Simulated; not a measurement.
# KCl: candidate structures, part 3 of 4

3 trial structures of KCl are relaxed, then compared.

DFT PBE, scalar-relativistic, plane waves, PAW. The steps go on from the part before.

## Step 11: Coarse relaxation (candidate C)

Contents of input.yaml:

```yaml
crystal:
  lattice:
    - [4.5379648925, 0.0, 0.0]
    - [0.0, 4.5379648925, 0.0]
    - [0.0, 0.0, 6.2171416118]
  atoms:
    - { symbol: K, position: [0.0, 0.0, 0.0] }
    - { symbol: K, position: [0.5, 0.5, 0.0] }
    - { symbol: Cl, position: [0.0, 0.5, 0.2602] }
    - { symbol: Cl, position: [0.5, 0.0, 0.7398] }
basis:
  ecutwfc: 420
kpoints:
  mp_grid: { grid: [4, 4, 4] }
hamiltonian:
  xc: pbe
scf:
  occupations: { method: gaussian, width: 0.1 }
  lower_state_search: "off"
output:
  forces: true
  stress: true
  eigenvalues: true
relax:
  adjacent_minimum: "off"
  f_tol: 0.04
  max_steps: 70
  cell: { stress_tol: 0.4 }
```

Started as:

```bash
$ dft run input.yaml --threads 1 --pin off --max-ram 2560MiB --backend cpu --events-out ev --progress --plain --runs-dir out
```

Standard output:

```text
Warning: RAYON_NUM_THREADS=1 ignored (pool sized by the plan → 1); use --threads N
Engine: dft, x86_64-unknown-linux-gnu
Pseudopotentials: kind: paw
Pseudopotential: K, paw, valence charge 9, recommended cutoff 420 eV (normal), K.paw
Pseudopotential: Cl, paw, valence charge 7, recommended cutoff 420 eV (normal), Cl.paw
Functional definition: PBE
  parameter kappa = 0.804
  parameter beta = 0.06672455060314922
  exchange = pbe_x(kappa = kappa, mu = beta*pi^2/3)
  correlation = pbe_c(beta = beta)
Crystal: 4 atoms, lattice volume = 128.030 Å³
Basis set: ecut = 420 eV, 2477 PW (Γ), exchange–correlation on 64×64×90 points (8 copies of the dense FFT grid, shifted against one another)
Bands: 20, of which v1, the nominal top of the filled ones, is band 16 counted from 1 (15 counted from 0)
Symmetry: 16 space group operations
Space group: P4/nmm (ITA 129), of the structure as read, at distance tolerance 5.0e-5 Å
k-points: 18 of 64
Non-local potential: K, projectors of the file, l = 0: 3, l = 1: 2, l = 2: 2
Non-local potential: Cl, projectors of the file, l = 0: 2, l = 1: 2, l = 2: 2
PAW form: soft (Blöchl's): semilocal exchange-correlation on the pseudo side does not see the compensation charge
PAW one-centre angular grid: K, 110 points (default); XC on 64 Gauss nodes
PAW one-centre angular grid: Cl, 110 points (default); XC on 64 Gauss nodes
Initial density: superposition of atomic densities (neutral atoms: chi_scale 0, normalization atom), corrected by the library's trained network
Initial wavefunctions: pseudopotential atomic-orbital guess
Functional: x = pbe(κ = 0.804, μ = 0.2195149727645171), c = pbe(β = 0.06672455060314922)
SCF iter   1: F=—  HF=-5240.236290 eV  |F-HF|=—  |Δ(HF+E_count)|=         —  Δρ=1.02e-3  dr2=2.58e-3  ethr=1.77e-3  ⟨swp⟩=8.7  Hψ=2017  notcnv=0
preconditioner: auto → Resta (q_TF=auto, 2.165 Å⁻¹)  ε∞=2.5  [insulator: Δε(μ)=5.288 eV  Ē_g=13.995 eV  σ=0.100 eV  W_gap=1.00  n_scr=20 (ndim 8)  ℏωp=17.4 eV  f_vac=0.256  D(μ)=0.00/eV (n_scr^D=0)  ε∞_Penn≈2.5]
SCF iter   2: F=—  HF=-5240.235944 eV  |F-HF|=—  |Δ(HF+E_count)|=   3.46e-4  Δρ=3.73e-4  dr2=3.49e-4  ethr=8.06e-6  ⟨swp⟩=2.1  Hψ=724  notcnv=0
SCF iter   3: F=—  HF=-5240.236045 eV  |F-HF|=—  |Δ(HF+E_count)|=   1.01e-4  Δρ=1.51e-4  dr2=3.63e-5  ethr=1.09e-6  ⟨swp⟩=2.0  Hψ=468  notcnv=0
SCF iter   4: F=—  HF=-5240.236099 eV  |F-HF|=—  |Δ(HF+E_count)|=   5.42e-5  Δρ=4.27e-5  dr2=4.73e-6  ethr=1.13e-7  ⟨swp⟩=2.0  Hψ=468  notcnv=0
SCF iter   5: F=—  HF=-5240.236101 eV  |F-HF|=—  |Δ(HF+E_count)|=   1.96e-6  Δρ=1.01e-5  dr2=1.64e-7  ethr=1.48e-8  ⟨swp⟩=2.0  Hψ=486  notcnv=0
SCF iter   6: F=-5240.236101 eV  HF=-5240.236101 eV  |F-HF|=2.95e-8  |Δ(HF+E_count)|=   5.95e-7  Δρ=2.11e-6  dr2=8.57e-9  ethr=3.13e-10  ⟨swp⟩=6.7  Hψ=1751  notcnv=0
SCF 1 converged in 6 iterations: F = -5240.236101 eV  dr2 = 8.57e-9
relax step   1: F+E_penalty+E_count = -5240.23610132 eV  Δ(F+E_penalty+E_count) = +0.000e0 eV  max|allowed force component| = 8.758e-1 eV/Å  Δτ_max = 0.0000 Å  P = +7.492 GPa  Ω = 128.030 Å³  (6 SCF iters, dr2 threshold 1.00e-7 eV, accepted)
Crystal: 4 atoms, lattice volume = 141.567 Å³
Basis set: ecut = 420 eV, 2773 PW (Γ), exchange–correlation on 64×64×90 points (8 copies of the dense FFT grid, shifted against one another)
Initial density: handed on by an earlier stage of this run
Initial wavefunctions: those handed on with the density
iter 1 solved again at ethr=2.93e-4 eV; its pass at ethr=3.10e-3 eV (dr2=9.39e-2 eV) is discarded
SCF iter   1: F=—  HF=-5240.904537 eV  |F-HF|=—  |Δ(HF+E_count)|=         —  Δρ=4.27e-3  dr2=9.39e-2  ethr=2.93e-4  ⟨swp⟩=1.0  Hψ=2397  notcnv=0
preconditioner: auto → Resta (q_TF=auto, 2.129 Å⁻¹)  ε∞=2.4  [insulator: Δε(μ)=5.005 eV  Ē_g=13.825 eV  σ=0.100 eV  W_gap=1.00  n_scr=28 (ndim 8)  ℏωp=16.5 eV  f_vac=0.277  D(μ)=0.00/eV (n_scr^D=0)  ε∞_Penn≈2.4]
SCF iter   2: F=—  HF=-5240.875729 eV  |F-HF|=—  |Δ(HF+E_count)|=   2.88e-2  Δρ=1.84e-3  dr2=1.52e-2  ethr=2.93e-4  ⟨swp⟩=2.0  Hψ=528  notcnv=0
SCF iter   3: F=—  HF=-5240.868917 eV  |F-HF|=—  |Δ(HF+E_count)|=   6.81e-3  Δρ=6.24e-4  dr2=1.35e-3  ethr=4.76e-5  ⟨swp⟩=2.0  Hψ=498  notcnv=0
SCF iter   4: F=—  HF=-5240.868506 eV  |F-HF|=—  |Δ(HF+E_count)|=   4.12e-4  Δρ=1.53e-4  dr2=4.01e-5  ethr=4.23e-6  ⟨swp⟩=2.2  Hψ=485  notcnv=0
SCF iter   5: F=—  HF=-5240.868520 eV  |F-HF|=—  |Δ(HF+E_count)|=   1.41e-5  Δρ=4.51e-5  dr2=2.84e-6  ethr=1.25e-7  ⟨swp⟩=2.8  Hψ=581  notcnv=0
SCF iter   6: F=-5240.868523 eV  HF=-5240.868523 eV  |F-HF|=3.27e-7  |Δ(HF+E_count)|=   2.85e-6  Δρ=6.65e-6  dr2=7.11e-8  ethr=1.25e-9  ⟨swp⟩=7.7  Hψ=1810  notcnv=0
SCF 2 converged in 6 iterations: F = -5240.868523 eV  dr2 = 7.11e-8
relax step   2: F+E_penalty+E_count = -5240.86852297 eV  Δ(F+E_penalty+E_count) = -6.324e-1 eV  max|allowed force component| = 2.353e-2 eV/Å  Δτ_max = 0.0769 Å  P = +3.128 GPa  Ω = 141.567 Å³  energy of the carried Pulay correction = -1.249e-4 eV  (6 SCF iters, dr2 threshold 4.00e-7 eV, accepted)
Crystal: 4 atoms, lattice volume = 153.242 Å³
Basis set: ecut = 420 eV, 3033 PW (Γ), exchange–correlation on 64×64×90 points (8 copies of the dense FFT grid, shifted against one another)
iter 1 solved again at ethr=2.52e-4 eV; its pass at ethr=3.10e-3 eV (dr2=8.05e-2 eV) is discarded
SCF iter   1: F=—  HF=-5241.259430 eV  |F-HF|=—  |Δ(HF+E_count)|=         —  Δρ=4.80e-3  dr2=8.08e-2  ethr=2.52e-4  ⟨swp⟩=1.0  Hψ=2389  notcnv=0
preconditioner: auto → Resta (q_TF=auto, 2.101 Å⁻¹)  ε∞=2.3  [insulator: Δε(μ)=4.908 eV  Ē_g=13.773 eV  σ=0.100 eV  W_gap=1.00  n_scr=28 (ndim 8)  ℏωp=15.9 eV  f_vac=0.297  D(μ)=0.00/eV (n_scr^D=0)  ε∞_Penn≈2.3]
SCF iter   2: F=—  HF=-5241.233906 eV  |F-HF|=—  |Δ(HF+E_count)|=   2.55e-2  Δρ=1.57e-3  dr2=7.78e-3  ethr=2.52e-4  ⟨swp⟩=2.0  Hψ=519  notcnv=0
SCF iter   3: F=—  HF=-5241.231595 eV  |F-HF|=—  |Δ(HF+E_count)|=   2.31e-3  Δρ=5.62e-4  dr2=6.39e-4  ethr=2.43e-5  ⟨swp⟩=2.0  Hψ=468  notcnv=0
SCF iter   4: F=—  HF=-5241.231638 eV  |F-HF|=—  |Δ(HF+E_count)|=   4.37e-5  Δρ=9.75e-5  dr2=2.40e-5  ethr=2.00e-6  ⟨swp⟩=2.3  Hψ=514  notcnv=0
SCF iter   5: F=—  HF=-5241.231641 eV  |F-HF|=—  |Δ(HF+E_count)|=   2.34e-6  Δρ=3.54e-5  dr2=2.26e-6  ethr=7.50e-8  ⟨swp⟩=2.4  Hψ=577  notcnv=0
SCF iter   6: F=-5241.231642 eV  HF=-5241.231642 eV  |F-HF|=1.23e-7  |Δ(HF+E_count)|=   1.37e-6  Δρ=4.69e-6  dr2=5.50e-8  ethr=1.25e-9  ⟨swp⟩=6.7  Hψ=1795  notcnv=0
SCF 3 converged in 6 iterations: F = -5241.231642 eV  dr2 = 5.50e-8
relax step   3: F+E_penalty+E_count = -5241.23164227 eV  Δ(F+E_penalty+E_count) = -3.631e-1 eV  max|allowed force component| = 1.001e-1 eV/Å  Δτ_max = 0.0704 Å  P = +1.926 GPa  Ω = 153.242 Å³  energy of the carried Pulay correction = -2.230e-4 eV  (6 SCF iters, dr2 threshold 4.00e-7 eV, accepted)
[... from here on, the SCF cycles and remarks between the steps are left out ...]
relax step   4: F+E_penalty+E_count = -5241.49795412 eV  Δ(F+E_penalty+E_count) = -2.663e-1 eV  max|allowed force component| = 1.417e-1 eV/Å  Δτ_max = 0.0732 Å  P = +1.006 GPa  Ω = 163.785 Å³  energy of the carried Pulay correction = -3.050e-4 eV  (6 SCF iters, dr2 threshold 4.00e-7 eV, accepted)
relax step   5: F+E_penalty+E_count = -5241.67739740 eV  Δ(F+E_penalty+E_count) = -1.794e-1 eV  max|allowed force component| = 1.448e-1 eV/Å  Δτ_max = 0.0848 Å  P = +0.266 GPa  Ω = 172.699 Å³  energy of the carried Pulay correction = -3.699e-4 eV  (6 SCF iters, dr2 threshold 4.00e-7 eV, accepted)
relax step   6: F+E_penalty+E_count = -5241.76669402 eV  Δ(F+E_penalty+E_count) = -8.930e-2 eV  max|allowed force component| = 5.619e-2 eV/Å  Δτ_max = 0.0533 Å  P = +0.115 GPa  Ω = 170.702 Å³  energy of the carried Pulay correction = -3.557e-4 eV  (6 SCF iters, dr2 threshold 4.00e-7 eV, accepted)
relax step   7: F+E_penalty+E_count = -5241.81710169 eV  Δ(F+E_penalty+E_count) = -5.041e-2 eV  max|allowed force component| = 3.440e-4 eV/Å  Δτ_max = 0.0302 Å  P = -0.099 GPa  Ω = 167.016 Å³  energy of the carried Pulay correction = -3.290e-4 eV  (6 SCF iters, dr2 threshold 4.00e-7 eV, accepted)
relax step   8: F+E_penalty+E_count = -5241.85220736 eV  Δ(F+E_penalty+E_count) = -3.511e-2 eV  max|allowed force component| = 3.460e-2 eV/Å  Δτ_max = 0.0722 Å  P = -0.220 GPa  Ω = 158.593 Å³  energy of the carried Pulay correction = -2.654e-4 eV  (6 SCF iters, dr2 threshold 4.00e-7 eV, accepted)
relax step   9: F+E_penalty+E_count = -5241.88679889 eV  Δ(F+E_penalty+E_count) = -3.459e-2 eV  max|allowed force component| = 9.372e-2 eV/Å  Δτ_max = 0.0894 Å  P = -0.161 GPa  Ω = 148.834 Å³  energy of the carried Pulay correction = -1.870e-4 eV  (5 SCF iters, dr2 threshold 4.00e-7 eV, accepted)
relax step  10: F+E_penalty+E_count = -5241.93122572 eV  Δ(F+E_penalty+E_count) = -4.443e-2 eV  max|allowed force component| = 1.225e-1 eV/Å  Δτ_max = 0.1845 Å  P = -0.302 GPa  Ω = 138.851 Å³  energy of the carried Pulay correction = -1.009e-4 eV  (6 SCF iters, dr2 threshold 4.00e-7 eV, accepted)
relax step  11: F+E_penalty+E_count = -5241.97320180 eV  Δ(F+E_penalty+E_count) = -4.198e-2 eV  max|allowed force component| = 1.490e-1 eV/Å  Δτ_max = 0.1907 Å  P = -0.214 GPa  Ω = 130.752 Å³  energy of the carried Pulay correction = -2.617e-5 eV  (6 SCF iters, dr2 threshold 4.00e-7 eV, accepted)
relax step  12: F+E_penalty+E_count = -5242.01453502 eV  Δ(F+E_penalty+E_count) = -4.133e-2 eV  max|allowed force component| = 1.278e-1 eV/Å  Δτ_max = 0.1942 Å  P = -0.247 GPa  Ω = 126.214 Å³  energy of the carried Pulay correction = +1.777e-5 eV  (6 SCF iters, dr2 threshold 4.00e-7 eV, accepted)
relax step  13: F+E_penalty+E_count = -5242.05162569 eV  Δ(F+E_penalty+E_count) = -3.709e-2 eV  max|allowed force component| = 1.467e-1 eV/Å  Δτ_max = 0.1936 Å  P = +0.048 GPa  Ω = 119.636 Å³  energy of the carried Pulay correction = +8.431e-5 eV  (6 SCF iters, dr2 threshold 4.00e-7 eV, accepted)
relax step  14: F+E_penalty+E_count = -5242.07918604 eV  Δ(F+E_penalty+E_count) = -2.756e-2 eV  max|allowed force component| = 7.482e-2 eV/Å  Δτ_max = 0.1942 Å  P = -0.339 GPa  Ω = 119.050 Å³  energy of the carried Pulay correction = +9.042e-5 eV  (5 SCF iters, dr2 threshold 4.00e-7 eV, accepted)
relax step  15: F+E_penalty+E_count = -5242.10174454 eV  Δ(F+E_penalty+E_count) = -2.256e-2 eV  max|allowed force component| = 1.018e-1 eV/Å  Δτ_max = 0.1954 Å  P = +0.336 GPa  Ω = 112.099 Å³  energy of the carried Pulay correction = +1.651e-4 eV  (5 SCF iters, dr2 threshold 4.00e-7 eV, accepted)
relax step  16: F+E_penalty+E_count = -5242.12077679 eV  Δ(F+E_penalty+E_count) = -1.903e-2 eV  max|allowed force component| = 4.225e-2 eV/Å  Δτ_max = 0.2000 Å  P = +0.047 GPa  Ω = 112.225 Å³  energy of the carried Pulay correction = +1.637e-4 eV  (5 SCF iters, dr2 threshold 4.00e-7 eV, accepted)
relax step  17: F+E_penalty+E_count = -5242.12450814 eV  Δ(F+E_penalty+E_count) = -3.731e-3 eV  max|allowed force component| = 4.016e-3 eV/Å  Δτ_max = 0.1948 Å  P = +0.307 GPa  Ω = 110.287 Å³  energy of the carried Pulay correction = +1.852e-4 eV  (6 SCF iters, dr2 threshold 1.12e-7 eV, accepted)
relax step  18: F+E_penalty+E_count = -5242.12610523 eV  Δ(F+E_penalty+E_count) = -1.597e-3 eV  max|allowed force component| = 2.790e-3 eV/Å  Δτ_max = 0.0020 Å  P = -0.023 GPa  Ω = 112.040 Å³  energy of the carried Pulay correction = +1.657e-4 eV  (4 SCF iters, dr2 threshold 4.00e-7 eV, accepted)
Basis set: ecut = 420 eV, 2161 PW (Γ), exchange–correlation on 80×80×54 points (8 copies of the dense FFT grid, shifted against one another)
Initial wavefunctions: pseudopotential atomic-orbital guess (no wavefunctions were taken with the density)
iter 1 solved again at ethr=3.84e-7 eV; its pass at ethr=3.10e-3 eV (dr2=1.23e-4 eV) is discarded
SCF iter   1: F=—  HF=-5242.137139 eV  |F-HF|=—  |Δ(HF+E_count)|=         —  Δρ=5.81e-4  dr2=5.95e-5  ethr=3.84e-7  ⟨swp⟩=3.0  Hψ=2623  notcnv=0
preconditioner: auto → Resta (q_TF=auto, 2.214 Å⁻¹)  ε∞=2.7  [insulator: Δε(μ)=4.826 eV  Ē_g=14.438 eV  σ=0.100 eV  W_gap=1.00  n_scr=18 (ndim 8)  ℏωp=18.6 eV  f_vac=0.009  D(μ)=0.00/eV (n_scr^D=0)  ε∞_Penn≈2.7]
SCF iter   2: F=—  HF=-5242.137502 eV  |F-HF|=—  |Δ(HF+E_count)|=   3.63e-4  Δρ=2.96e-4  dr2=1.39e-5  ethr=1.86e-7  ⟨swp⟩=2.1  Hψ=642  notcnv=0
SCF iter   3: F=—  HF=-5242.137634 eV  |F-HF|=—  |Δ(HF+E_count)|=   1.32e-4  Δρ=2.20e-5  dr2=9.30e-8  ethr=4.35e-8  ⟨swp⟩=2.0  Hψ=634  notcnv=0
SCF iter   4: F=—  HF=-5242.137631 eV  |F-HF|=—  |Δ(HF+E_count)|=   3.67e-6  Δρ=2.23e-6  dr2=3.19e-9  ethr=2.91e-10  ⟨swp⟩=2.0  Hψ=612  notcnv=0
SCF iter   5: F=-5242.137631 eV  HF=-5242.137631 eV  |F-HF|=7.28e-11  |Δ(HF+E_count)|=   4.11e-9  Δρ=3.54e-7  dr2=2.34e-10  ethr=8.00e-12  ⟨swp⟩=4.2  Hψ=1232  notcnv=0
SCF 19 converged in 5 iterations: F = -5242.137631 eV  dr2 = 2.34e-10
relax step  19: F+E_penalty+E_count = -5242.13763068 eV  Δ(F+E_penalty+E_count) = -1.153e-2 eV  max|allowed force component| = 2.777e-3 eV/Å  Δτ_max = 0.0000 Å  P = +0.144 GPa  Ω = 112.040 Å³  stress off target by 2.52e-1 GPa  SCF on the basis re-selected at this cell (its energy is not comparable with the rows above)  (5 SCF iters)
basis re-selected at this cell: Δ(F+E_penalty+E_count) = -1.153e-2 eV, ΔP = +0.167 GPa vs the last step (what re-selecting the basis moved, of the pressure what is left beyond the Pulay correction that the steps carried, after the strain that the cell walked since its last selection, with what the two solves' SCF thresholds leave and, on support functions, any second-order correction that the steps lacked; it is no measure of the basis error at this ecutwfc). The dense FFT grid was sized anew with the basis: this SCF ran on 40×40×27 points, the steps before it on 32×32×45, so part of this shift can come from that change (see relax.cell in the input reference). This SCF's stress stands 2.52e-1 GPa from its target on what of the cell is left free (relax.cell.stress_tol is 4.00e-1 GPa) and its largest allowed force component is 2.78e-3 eV/Å (relax.f_tol is 4.00e-2 eV/Å): within both
SCF converged after 5 iterations
Free energy (F): -5242.137631 eV
Harris-Foulkes:  -5242.137631 eV  (|F-HF|=7.28e-11)
Internal energy: -5242.137631 eV  (E = F + TS)
E sigma→0 (E₀):  -5242.137631 eV
Fermi energy:    4.641302 eV
--- Per-component energies (eV) ---
  E_band       = -238.432492
  E_kinetic    = 831.643659
  E_local      = -1513.134958  (includes V_loc(G=0)·N_el)
  E_nonlocal   = 81.999171
  E_hartree    = 494.254042
  E_xc         = -486.320321
  E_vxc        = -576.054140  (∫ρ·V_xc dr)
  E_paw        = -2882.233489  (= ΣΔE_a)
  E_vpaw       = -51.394281  (= ΣTr[D̂ρ^β])
  E_aug_tail   = 0.000174  (compensation charges beyond the density's cutoff)
  E_ewald      = -1768.345908
  E_smearing   = -0.000000  (= −TS)
  E_closure    = -0.000000  (closes the sum)
  Σ components = -5242.137631   (vs F -5242.137631, Δ=0.00e0)
--- Forces (eV/Å), atoms counted from 1 ---
  atom   1  K     -0.00000000     0.00000000    -0.00000000
  atom   2  K      0.00000000    -0.00000000     0.00000000
  atom   3  Cl     0.00000000    -0.00000000     0.00277671
  atom   4  Cl    -0.00000000     0.00000000    -0.00277671
  max |Σ_I F_I| component: 4.34e-19 eV/Å
--- Stress (GPa, compression-positive) ---
        0.252285      -0.000000       0.000000
       -0.000000       0.252285      -0.000000
        0.000000      -0.000000      -0.073995
  P = ⅓ Tr σ = 0.1435 GPa (1.435 kbar)
--- Band table (eV; the first three rows and the last of 18) ---
  k-point 0: bands = ["-25.8249", "-25.7856", "-10.3693", "-10.0956", "-9.4405", "-9.4405", "-9.2121", "-9.2087", "-9.2087", "-9.1548", "1.0115", "1.0115", "1.9824", "2.0254", "2.0254", "2.1926", "7.0539", "8.4164", "8.7518", "8.7827"]
  k-point 1: bands = ["-25.8156", "-25.7774", "-10.4608", "-10.0289", "-9.4145", "-9.4145", "-9.2651", "-9.1938", "-9.1938", "-9.1342", "0.9469", "0.9469", "1.1097", "1.4775", "2.0189", "2.0189", "8.2758", "9.2688", "9.4356", "9.8010"]
  k-point 2: bands = ["-25.8062", "-25.7692", "-10.5522", "-9.9599", "-9.3881", "-9.3881", "-9.3725", "-9.1788", "-9.1788", "-9.0499", "0.4368", "0.8804", "0.8804", "0.8937", "2.0112", "2.0112", "9.9541", "10.1112", "10.4710", "10.9995"]
  k-point 17: bands = ["-25.7873", "-25.7873", "-10.1045", "-10.1045", "-9.4434", "-9.4434", "-9.4277", "-9.4277", "-9.1543", "-9.1543", "1.0007", "1.0007", "1.0192", "1.0192", "2.2272", "2.2272", "8.3919", "8.3919", "9.5232", "9.5232"]
--- Relaxed structure (18 steps of the walk, 18 accepted, 1 SCFs on fresh bases) ---
  F+E_penalty+E_count = -5242.13763068 eV   max|allowed force component| = 2.777e-3 eV/Å   (the final SCF, on the basis selected at the relaxed cell)
  cell:  # Å, volume = 112.0402 Å³
    - [5.39668647346838, -9.808272868480592e-34, 2.736637220843814e-34]
    - [2.834103154815111e-33, 5.39668647346838, -2.351817914320761e-33]
    - [2.2754975399753765e-33, -3.222057764850875e-33, 3.846977704171234]
  atoms:
    - { symbol: K, position: [-5.2057766742413685e-34, 3.1498726069086746e-35, 1.6741360428570636e-18] }
    - { symbol: K, position: [0.49999999999999994, 0.49999999999999994, 1.6741360428570648e-18] }
    - { symbol: Cl, position: [-5.2849596847421314e-36, 0.49999999999999994, 0.49760964299299304] }
    - { symbol: Cl, position: [0.49999999999999994, -3.0835594993948063e-35, 0.5023903570070072] }
```

It took 29 s on 1 thread of Intel Xeon 6975P-C (Granite Rapids), shared host; peak memory 0.39 GiB.

Step by step:

```csv
step,E - E(step 1) (eV/cell),largest force component (eV/Å),pressure (GPa),volume (Å³)
1,0.0000,0.8758,7.49,128.03
2,-0.6324,0.0235,3.13,141.57
3,-0.9955,0.1001,1.93,153.24
4,-1.2619,0.1417,1.01,163.79
5,-1.4413,0.1448,0.27,172.70
6,-1.5306,0.0562,0.12,170.70
7,-1.5810,0.0003,-0.10,167.02
8,-1.6161,0.0346,-0.22,158.59
9,-1.6507,0.0937,-0.16,148.83
10,-1.6951,0.1225,-0.30,138.85
11,-1.7371,0.1490,-0.21,130.75
12,-1.7784,0.1278,-0.25,126.21
13,-1.8155,0.1467,0.05,119.64
14,-1.8431,0.0748,-0.34,119.05
15,-1.8656,0.1018,0.34,112.10
16,-1.8847,0.0422,0.05,112.23
17,-1.8884,0.0040,0.31,110.29
18,-1.8900,0.0028,-0.02,112.04
19,-1.9015,0.0028,0.14,112.04
```

Step 1 is the start. Step 19 repeats the geometry before it on a plane-wave basis chosen anew for that cell, so its energy need not be comparable with the rows above.

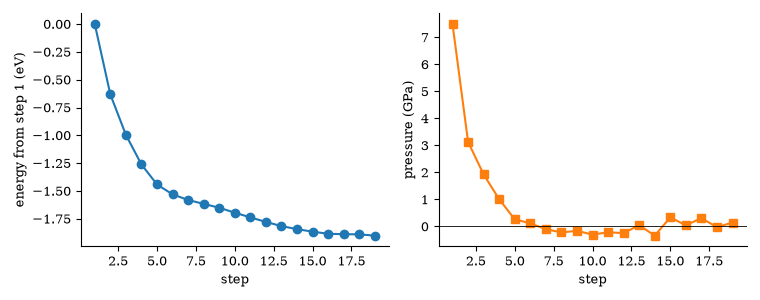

Energy and pressure along the relaxation.

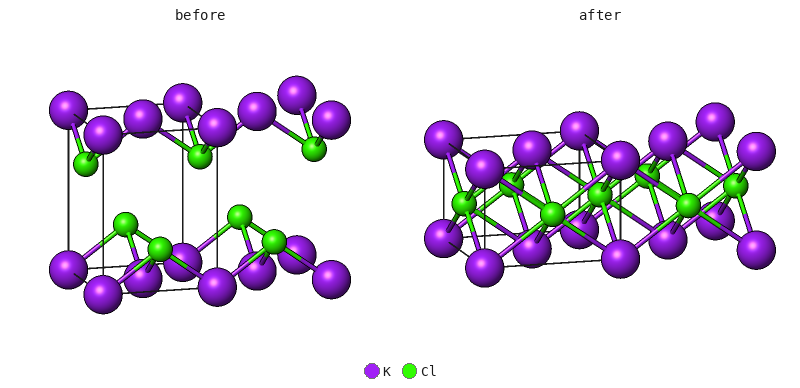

The structure before (left) and after (right) the relaxation, drawn at the same scale.

|  | before | after | change |
| --- | --- | --- | --- |
| a (Å) | 4.538 | 5.397 | +18.9 % |
| b (Å) | 4.538 | 5.397 | +18.9 % |
| c (Å) | 6.217 | 3.847 | -38.1 % |
| volume (Å³/atom) | 32.01 | 28.01 | -12.5 % |
| shortest distance (Å) | 2.787 | 3.308 | +18.7 % |
| space group (0.01 Å) | P4/nmm | P4/nmm | same |

Forces and stress were held to the start's 16 operations: a distortion of lower symmetry was not tested.

[end of part 3 of 4]
